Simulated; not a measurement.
**SiGeH2 (singlet): one geometry, many settings**

Aim: run SiGeH2 (singlet) at one geometry under a spread of methods and options, and see what each costs and gives.

The runs use an electronic-structure code, Gaussian basis; the settings change from run to run.

23 further runs of the same task are left out: 7 that didn't finish, 16 set aside as unsound or not needed.

## (1) The geometry

The geometry is a PBE0/def2-TZVP stationary point (not a proven minimum) of the parent state, kept for this charge and spin. No spin-orbit coupling is included. The filled d shell of Ge may be among the frozen orbitals whatever the setting's name suggests; the logs give the count.

4 atoms, charge 0, spin multiplicity 1.

Atoms are counted from 1 here; the program's logs count them from 0.

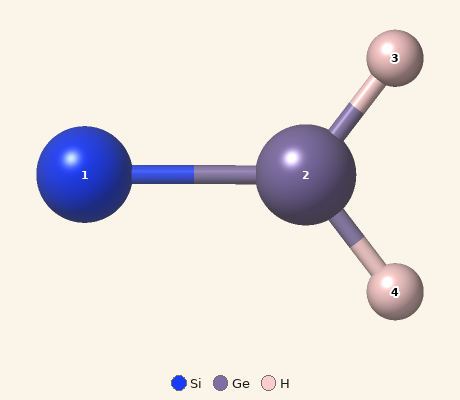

The structure; silicon blue, germanium purple, hydrogen pink; atoms are numbered from 1 in the order of the file.

Geometry (Å):

```xyz
4
GeH2Si
Si    0.00000    0.00000    1.71038
Ge    0.00000    0.00000   -0.61803
H     0.00000    1.23300   -1.55913
H     0.00000   -1.23300   -1.55913
```

## (2) CASCI(6,6)/STO-3G

in.yaml

```yaml
crystal:
  periodic: [false, false, false]
  atoms:
    - {symbol: Si, position_ang: [0.000000, 0.000000, 1.710377]}
    - {symbol: Ge, position_ang: [0.000000, 0.000000, -0.618031]}
    - {symbol: H, position_ang: [0.000000, 1.233005, -1.559134]}
    - {symbol: H, position_ang: [0.000000, -1.233005, -1.559134]}
basis:
  gaussian: {orbitals: STO-3G}
correlation: {active_space: {window: {electrons: 6, orbitals: 6}, fixed_orbitals: true}}
```

Started as:

```
> dft run in.yaml --threads 1 --pin off --events-out ev --progress --plain --max-ram 2393MiB
```

Output:

```text
Functional definition: HF
  name "HF"
  cite "Fock, Z. Phys. 61, 126 (1930) doi:10.1007/BF01340294"
  parent pbe
  exchange = exact_x
  correlation = 0
297 factors; integrals over basis functions are off by at most 3.5e-5 eV
mean field evaluation 1: about -63628.3458 eV, gradient 1.6e1 eV
mean field evaluation 2: about -63628.3546 eV, gradient 1.6e1 eV
mean field evaluation 4: about -63630.0446 eV, gradient 1.4e0 eV
mean field evaluation 8: about -63630.0630 eV, gradient 4.2e-3 eV
mean field -63630.06297035 eV, -2338.3616841546 hartree, gradient 2.1e-6 eV, S^2 0.000000; 0 other end points of the search recorded, 0 dependent functions left out
reference -63630.06297035 eV, -2338.3616841546 hartree; 24, 24 occupied and 5, 5 virtual orbitals, 297 factors
state -63631.90039276 eV, -2338.4292081828 hartree
Total energy: -63631.90039276 eV, -2338.4292081828 hartree
```

Run time: 0.15 s. Hardware: 1 thread of Arm Neoverse V1, shared host.

From the report: 112 determinants; active occupations 2.00, 1.97, 1.76, 0.24, 0.02, 0.01.

## (3) BCCD on RHF/def2-SVPD

in.yaml: that of step 2 with these lines changed.

```diff
@@ -8,3 +8,5 @@
 basis:
-  gaussian: {orbitals: STO-3G}
-correlation: {active_space: {window: {electrons: 6, orbitals: 6}, fixed_orbitals: true}}
+  gaussian: {orbitals: def2-SVPD, point_charges: [{charge: -1.00, position_ang: [4.689, -0.335, 0.775]}]}
+magnetization: {spin_polarized: false}
+correlation: {method: bccd, electrons: outside_noble_gas}
+scf: {lower_state_search: light}
```

The command is unchanged.

Output, cut to the lines that bear on the results:

```text
Functional definition: HF
  name "HF"
  cite "Fock, Z. Phys. 61, 126 (1930) doi:10.1007/BF01340294"
  parent pbe
[...]
757 factors; integrals over basis functions are off by at most 1.2e-3 eV
[...]
mean field -64355.11699310 eV, -2365.0069280313 hartree, gradient 3.1e-6 eV, S^2 0.000000; 4 other end points of the search recorded, 0 dependent functions left out; unrestricted orbitals would lower it
determinant -64355.11699310 eV, -2365.0069280313 hartree, with singles and doubles -64361.00859698 eV, -2365.2234404807 hartree
determinant -64353.18901832 eV, -2364.9360762651 hartree, with singles and doubles -64358.70018622 eV, -2365.1386079497 hartree
19 core orbitals not correlated: weight in the atoms' cores, before any rotation towards them, 0.999 or more for the frozen orbitals, at most 0.000 for the correlated occupied ones
reference -64355.11699310 eV, -2365.0069280313 hartree; 5, 5 occupied and 54, 54 virtual orbitals, 757 factors
second order -4.78546716 eV of doubles, -0.00000000 eV of singles
cycle   1  -5.84758832 eV  change   -1.3e-1 eV  update   2.3e-2
[...]
cycle  10  -5.85350695 eV  change    5.0e-6 eV  update   1.0e-5
Total energy: -64360.97050005 eV, -2365.2220404442 hartree
```

It took 4.2 s on 1 thread of Arm Neoverse V1, shared host.

From the report: correlation -5.8535 eV; largest double amplitude 0.17.

## (4) MP2 on UHF/6-31G*

in.yaml

```yaml
crystal:
  periodic: [false, false, false]
  atoms:
    - {symbol: Si, position_ang: [0.000000, 0.000000, 1.710377]}
    - {symbol: Ge, position_ang: [0.000000, 0.000000, -0.618031]}
    - {symbol: H, position_ang: [0.000000, 1.233005, -1.559134]}
    - {symbol: H, position_ang: [0.000000, -1.233005, -1.559134]}
basis:
  gaussian: {orbitals: "6-31G*", point_charges: [{charge: 1.00, position_ang: [3.171, -0.731, 0.970]}]}
magnetization: {spin_polarized: true, initial_magnetization: 0}
correlation: {method: mp2, electrons: outside_noble_gas}
scf: {lower_state_search: light}
```

The command is unchanged.

Output, cut to the lines that bear on the results:

```text
Functional definition: HF
  name "HF"
  cite "Fock, Z. Phys. 61, 126 (1930) doi:10.1007/BF01340294"
  parent pbe
[...]
539 factors; integrals over basis functions are off by at most 9.2e-4 eV
[...]
mean field -64357.25396388 eV, -2365.0854602590 hartree, gradient 1.9e-6 eV, S^2 0.481431; 12 other end points of the search recorded, 0 dependent functions left out
19 core orbitals not correlated: weight in the atoms' cores, before any rotation towards them, 1.000 or more for the frozen orbitals, at most 0.000 for the correlated occupied ones
reference -64357.25396388 eV, -2365.0854602590 hartree; 5, 5 occupied and 34, 34 virtual orbitals, 539 factors
second order -3.63254808 eV of doubles, -0.00000000 eV of singles
Total energy: -64360.88651196 eV, -2365.2189539388 hartree
```

Wall time 5.5 s (1 thread of Arm Neoverse V1, shared host).

From the report: ⟨S²⟩ of the determinant 0.481 (pure singlet: 0.00).

## (5) CCSD(T) on RHF/cc-pVDZ

in.yaml

```yaml
crystal:
  periodic: [false, false, false]
  atoms:
    - {symbol: Si, position_ang: [0.000000, 0.000000, 1.710377]}
    - {symbol: Ge, position_ang: [0.000000, 0.000000, -0.618031]}
    - {symbol: H, position_ang: [0.000000, 1.233005, -1.559134]}
    - {symbol: H, position_ang: [0.000000, -1.233005, -1.559134]}
basis:
  gaussian: {orbitals: cc-pVDZ}
magnetization: {spin_polarized: false}
correlation: {method: ccsd_t, electrons: outside_noble_gas}
scf: {lower_state_search: full}
```

Launched as before.

Output, cut to the lines that bear on the results:

```text
Functional definition: HF
  name "HF"
  cite "Fock, Z. Phys. 61, 126 (1930) doi:10.1007/BF01340294"
  parent pbe
[...]
598 factors; integrals over basis functions are off by at most 1.2e-3 eV
[...]
mean field -64363.93184107 eV, -2365.3308677196 hartree, gradient 1.7e-6 eV, S^2 0.000000; 2 other end points of the search recorded, 0 dependent functions left out; unrestricted orbitals would lower it
[...]
determinant -64363.93184107 eV, -2365.3308677196 hartree, with singles and doubles -64369.59051082 eV, -2365.5388199973 hartree
determinant -64361.63144123 eV, -2365.2463295844 hartree, with singles and doubles -64366.88639199 eV, -2365.4394454631 hartree
19 core orbitals not correlated: weight in the atoms' cores, before any rotation towards them, 0.999 or more for the frozen orbitals, at most 0.000 for the correlated occupied ones
reference -64363.93184107 eV, -2365.3308677196 hartree; 5, 5 occupied and 31, 31 virtual orbitals, 598 factors
second order -4.58150478 eV of doubles, -0.00000000 eV of singles
cycle   1  -5.65856227 eV  change    1.1e-4 eV  update   6.7e-4
[...]
cycle   7  -5.65849458 eV  change    1.8e-6 eV  update   2.1e-6
perturbative correction -0.24798474 eV, -0.0091132710 hartree
Total energy: -64369.83832040 eV, -2365.5479268311 hartree
```

Run time: 1.7 s. Hardware: 1 thread of Arm Neoverse V1, shared host.

From the report: correlation -5.9065 eV; T1 0.021; largest double amplitude 0.19.

## (6) CCSD on RHF/cc-pVDZ

in.yaml: that of step 5 with these lines changed.

```diff
@@ -10,3 +10,4 @@
 magnetization: {spin_polarized: false}
-correlation: {method: ccsd_t, electrons: outside_noble_gas}
-scf: {lower_state_search: full}
+correlation: {method: ccsd, electrons: outside_noble_gas}
+scf: {lower_state_search: light}
+output: {forces: true}
```

Same command.

Output, cut to the lines that bear on the results:

```text
Functional definition: HF
  name "HF"
  cite "Fock, Z. Phys. 61, 126 (1930) doi:10.1007/BF01340294"
  parent pbe
[...]
598 factors; integrals over basis functions are off by at most 1.2e-3 eV
[...]
mean field -64363.93184107 eV, -2365.3308677196 hartree, gradient 1.7e-6 eV, S^2 0.000000; 2 other end points of the search recorded, 0 dependent functions left out; unrestricted orbitals would lower it
[...]
determinant -64363.93184107 eV, -2365.3308677196 hartree, with singles and doubles -64369.59051082 eV, -2365.5388199973 hartree
determinant -64361.63144123 eV, -2365.2463295844 hartree, with singles and doubles -64366.88639199 eV, -2365.4394454631 hartree
19 core orbitals not correlated: weight in the atoms' cores, before any rotation towards them, 0.999 or more for the frozen orbitals, at most 0.000 for the correlated occupied ones
reference -64363.93184107 eV, -2365.3308677196 hartree; 5, 5 occupied and 31, 31 virtual orbitals, 598 factors
second order -4.58150478 eV of doubles, -0.00000000 eV of singles
cycle   1  -5.65856223 eV  change    1.1e-4 eV  update   6.7e-4
[...]
cycle   9  -5.65849267 eV  change   -2.3e-7 eV  update   2.7e-7
[...]
Total energy: -64369.59033374 eV, -2365.5388134896 hartree
Atom 0 at     0.000000     0.000000     1.710377 Å, force    -0.000000     0.000000    -0.681494 eV/Å
Atom 1 at     0.000000     0.000000    -0.618031 Å, force    -0.000000     0.000000     0.286638 eV/Å
Atom 2 at     0.000000     1.233005    -1.559134 Å, force     0.000000     0.070857     0.197428 eV/Å
Atom 3 at     0.000000    -1.233005    -1.559134 Å, force     0.000000    -0.070857     0.197428 eV/Å
Dipole moment:    -0.000000     0.000000     0.055861 e Å
```

Run time: 2.5 s. Hardware: 1 thread of Arm Neoverse V1, shared host.

From the report: correlation -5.6585 eV; T1 0.021; largest double amplitude 0.19.

## (7) BCCD on RHF/STO-3G

in.yaml: that of step 6 with these lines changed.

```diff
@@ -8,6 +8,4 @@
 basis:
-  gaussian: {orbitals: cc-pVDZ}
+  gaussian: {orbitals: STO-3G, point_charges: [{charge: 1.00, position_ang: [3.676, -0.041, -0.436]}]}
 magnetization: {spin_polarized: false}
-correlation: {method: ccsd, electrons: outside_noble_gas}
-scf: {lower_state_search: light}
-output: {forces: true}
+correlation: {method: bccd, electrons: outside_noble_gas}
```

Same command.

Output, cut to the lines that bear on the results:

```text
Functional definition: HF
  name "HF"
  cite "Fock, Z. Phys. 61, 126 (1930) doi:10.1007/BF01340294"
  parent pbe
[...]
297 factors; integrals over basis functions are off by at most 3.5e-5 eV
[...]
mean field -63630.18382396 eV, -2338.3661254428 hartree, gradient 3.5e-6 eV, S^2 0.000000; 1 other end points of the search recorded, 0 dependent functions left out; unrestricted orbitals would lower it
19 core orbitals not correlated, not the lowest: weight in the atoms' cores, before any rotation towards them, 0.922 or more for the frozen orbitals, at most 0.074 for the correlated occupied ones
reference -63630.18382396 eV, -2338.3661254428 hartree; 5, 5 occupied and 5, 5 virtual orbitals, 297 factors
second order -2.44006394 eV of doubles, -0.00000000 eV of singles
cycle   1  -2.93426440 eV  change   -6.6e-1 eV  update   9.8e-2
[...]
cycle  11  -3.44895024 eV  change    3.0e-6 eV  update   8.2e-6
WARN: these amplitudes may be one of several solutions (largest doubles amplitude 0.34, level shift 1.03 eV)
Total energy: -63633.63277420 eV, -2338.4928720264 hartree
```

It took 0.36 s on 1 thread of Arm Neoverse V1, shared host.

From the report: correlation -3.4490 eV; largest double amplitude 0.34. The report flags that the cluster equations may have other roots.

## (8) CCSD(T) on UHF/STO-3G

in.yaml

```yaml
crystal:
  periodic: [false, false, false]
  atoms:
    - {symbol: Si, position_ang: [0.000000, 0.000000, 1.710377]}
    - {symbol: Ge, position_ang: [0.000000, 0.000000, -0.618031]}
    - {symbol: H, position_ang: [0.000000, 1.233005, -1.559134]}
    - {symbol: H, position_ang: [0.000000, -1.233005, -1.559134]}
basis:
  gaussian: {orbitals: STO-3G}
magnetization: {spin_polarized: true, initial_magnetization: 0}
correlation: {method: ccsd_t, electrons: outside_noble_gas}
```

The command is unchanged.

Output, cut to the lines that bear on the results:

```text
Functional definition: HF
  name "HF"
  cite "Fock, Z. Phys. 61, 126 (1930) doi:10.1007/BF01340294"
  parent pbe
[...]
297 factors; integrals over basis functions are off by at most 3.5e-5 eV
[...]
mean field -63631.00798104 eV, -2338.3964126568 hartree, gradient 1.9e-6 eV, S^2 0.787664; 17 other end points of the search recorded, 0 dependent functions left out
determinant -63631.00798104 eV, -2338.3964126568 hartree, with singles and doubles -63633.45123685 eV, -2338.4862006517 hartree
determinant -63630.87353328 eV, -2338.3914717927 hartree, with singles and doubles -63632.71619843 eV, -2338.4591884880 hartree
determinant -63628.22780970 eV, -2338.2942432447 hartree, with singles and doubles -63630.76434576 eV, -2338.3874592255 hartree
determinant -63627.63941597 eV, -2338.2726201739 hartree, with singles and doubles -63630.65543469 eV, -2338.3834568174 hartree
determinant -63630.06297035 eV, -2338.3616841546 hartree, with singles and doubles -63633.52536514 eV, -2338.4889248161 hartree
19 core orbitals not correlated, not the lowest: weight in the atoms' cores, before any rotation towards them, 0.880 or more for the frozen orbitals, at most 0.111 for the correlated occupied ones
reference -63631.00798104 eV, -2338.3964126568 hartree; 5, 5 occupied and 5, 5 virtual orbitals, 297 factors
second order -1.25339339 eV of doubles, -0.00000000 eV of singles
cycle   1  -2.43965337 eV  change    3.6e-3 eV  update   9.3e-3
[...]
cycle  11  -2.48258234 eV  change   -5.8e-6 eV  update   2.5e-6
perturbative correction -0.04582255 eV, -0.0016839478 hartree
Total energy: -63633.53638593 eV, -2338.4893298228 hartree
```

Wall time 2.3 s (1 thread of Arm Neoverse V1, shared host).

From the report: ⟨S²⟩ of the determinant 0.788 (pure singlet: 0.00); correlation -2.5284 eV; T1 0.100; largest double amplitude 0.46. The determinant is far from a pure spin state, so its energy mixes those of several spin states (harmless only where they are near-degenerate, as at dissociation).

## (9) CCSD on UHF/6-31G*

in.yaml: that of step 8 with these lines changed.

```diff
@@ -8,4 +8,4 @@
 basis:
-  gaussian: {orbitals: STO-3G}
+  gaussian: {orbitals: "6-31G*"}
 magnetization: {spin_polarized: true, initial_magnetization: 0}
-correlation: {method: ccsd_t, electrons: outside_noble_gas}
+correlation: {method: ccsd, electrons: outside_noble_gas}
```

Same command.

Output, cut to the lines that bear on the results:

```text
Functional definition: HF
  name "HF"
  cite "Fock, Z. Phys. 61, 126 (1930) doi:10.1007/BF01340294"
  parent pbe
[...]
539 factors; integrals over basis functions are off by at most 9.2e-4 eV
[...]
mean field -64356.67186083 eV, -2365.0640683665 hartree, gradient 1.9e-6 eV, S^2 0.910666; 29 other end points of the search recorded, 0 dependent functions left out
determinant -64356.67186083 eV, -2365.0640683665 hartree, with singles and doubles -64361.16204539 eV, -2365.2290796056 hartree
determinant -64356.66594053 eV, -2365.0638507994 hartree, with singles and doubles -64361.02757239 eV, -2365.2241378139 hartree
determinant -64356.62276248 eV, -2365.0622640354 hartree, with singles and doubles -64361.43869875 eV, -2365.2392464292 hartree
determinant -64356.48087357 eV, -2365.0570497142 hartree, with singles and doubles -64361.40436936 eV, -2365.2379848473 hartree
[...]
determinant -64356.66594053 eV, -2365.0638507994 hartree, with singles and doubles -64361.02999143 eV, -2365.2242267119 hartree
determinant -64356.62276248 eV, -2365.0622640354 hartree, with singles and doubles -64361.45402194 eV, -2365.2398095458 hartree
determinant -64356.48087357 eV, -2365.0570497142 hartree, with singles and doubles -64361.48544950 eV, -2365.2409644873 hartree
determinant -64356.38580576 eV, -2365.0535560366 hartree, with singles and doubles -64361.48949058 eV, -2365.2411129945 hartree
19 core orbitals not correlated: weight in the atoms' cores, before any rotation towards them, 1.000 or more for the frozen orbitals, at most 0.000 for the correlated occupied ones
reference -64356.38580576 eV, -2365.0535560366 hartree; 5, 5 occupied and 34, 34 virtual orbitals, 539 factors
second order -4.08909392 eV of doubles, -0.00000000 eV of singles
cycle   1  -5.10368259 eV  change    2.2e-6 eV  update   1.9e-6
Total energy: -64361.48948835 eV, -2365.2411129123 hartree
```

It took 32 s on 1 thread of Arm Neoverse V1, shared host.

From the report: ⟨S²⟩ of the determinant 0.000 (pure singlet: 0.00); correlation -5.1037 eV; T1 0.024; largest double amplitude 0.19.

## (10) CCSD on UHF/cc-pVDZ

in.yaml: that of step 9 with these lines changed.

```diff
@@ -8,4 +8,4 @@
 basis:
-  gaussian: {orbitals: "6-31G*"}
+  gaussian: {orbitals: cc-pVDZ}
 magnetization: {spin_polarized: true, initial_magnetization: 0}
-correlation: {method: ccsd, electrons: outside_noble_gas}
+correlation: {method: ccsd, electrons: valence}
```

Same command.

Output, cut to the lines that bear on the results:

```text
Functional definition: HF
  name "HF"
  cite "Fock, Z. Phys. 61, 126 (1930) doi:10.1007/BF01340294"
  parent pbe
[...]
598 factors; integrals over basis functions are off by at most 1.2e-3 eV
[...]
mean field -64364.23013416 eV, -2365.3418297882 hartree, gradient 3.0e-6 eV, S^2 0.958638; 29 other end points of the search recorded, 0 dependent functions left out
determinant -64364.23013416 eV, -2365.3418297882 hartree, with singles and doubles -64369.77485463 eV, -2365.5455945073 hartree
determinant -64364.22759622 eV, -2365.3417365208 hartree, with singles and doubles -64369.69282362 eV, -2365.5425799233 hartree
determinant -64364.15132766 eV, -2365.3389337029 hartree, with singles and doubles -64370.07065638 eV, -2365.5564650209 hartree
determinant -64364.06190342 eV, -2365.3356474226 hartree, with singles and doubles -64370.03385139 eV, -2365.5551124625 hartree
[...]
determinant -64364.22759622 eV, -2365.3417365208 hartree, with singles and doubles -64369.69497435 eV, -2365.5426589609 hartree
determinant -64364.15132766 eV, -2365.3389337029 hartree, with singles and doubles -64370.08752617 eV, -2365.5570849743 hartree
determinant -64364.06190342 eV, -2365.3356474226 hartree, with singles and doubles -64370.11494719 eV, -2365.5580926781 hartree
determinant -64363.93184108 eV, -2365.3308677196 hartree, with singles and doubles -64370.12315505 eV, -2365.5583943114 hartree
14 core orbitals not correlated: weight in the atoms' cores, before any rotation towards them, 1.000 or more for the frozen orbitals, at most 0.000 for the correlated occupied ones
reference -64363.93184107 eV, -2365.3308677196 hartree; 10, 10 occupied and 31, 31 virtual orbitals, 598 factors
second order -5.13915755 eV of doubles, -0.00000000 eV of singles
cycle   1  -6.19131027 eV  change    3.7e-6 eV  update   2.2e-6
Total energy: -64370.12315135 eV, -2365.5583941754 hartree
```

It took 42 s on 1 thread of Arm Neoverse V1, shared host.

From the report: ⟨S²⟩ of the determinant 0.000 (pure singlet: 0.00); correlation -6.1913 eV; T1 0.015; largest double amplitude 0.19.

## (11) All runs side by side

 † marks a result that the program doubts.

| level | correlated | functions | energy (eV) | time |
| --- | --- | --- | --- | --- |
| CASCI(6,6)/STO-3G |  | 29 | -63631.9004 | 0.15 s |
| BCCD on RHF/def2-SVPD (beside a point charge) | outside noble gas | 78 | -64360.9705 | 4.2 s |
| MP2 on UHF/6-31G* (beside a point charge) | outside noble gas | 58 | -64360.8865 | 5.5 s |
| CCSD(T) on RHF/cc-pVDZ | outside noble gas | 55 | -64369.8383 | 1.7 s |
| CCSD on RHF/cc-pVDZ | outside noble gas | 55 | -64369.5903 | 2.5 s |
| BCCD on RHF/STO-3G (beside a point charge) † | outside noble gas | 29 | -63633.6328 | 0.36 s |
| CCSD(T) on UHF/STO-3G | outside noble gas | 29 | -63633.5364 | 2.3 s |
| CCSD on UHF/6-31G* | outside noble gas | 58 | -64361.4895 | 32 s |
| CCSD on UHF/cc-pVDZ | valence | 55 | -64370.1232 | 42 s |

## (12) Summary of results

| quantity | value |
| --- | --- |
| runs | 9 |
| quickest | CASCI(6,6)/STO-3G, 0.15 s |
| slowest | CCSD on UHF/cc-pVDZ, 42 s |

What this shows: Total energies in different bases, with other cores or another treatment of relativity can't be set against each other. CCSD on UHF/cc-pVDZ took 277 times as long as CASCI(6,6)/STO-3G; the jobs differ in more than the method.
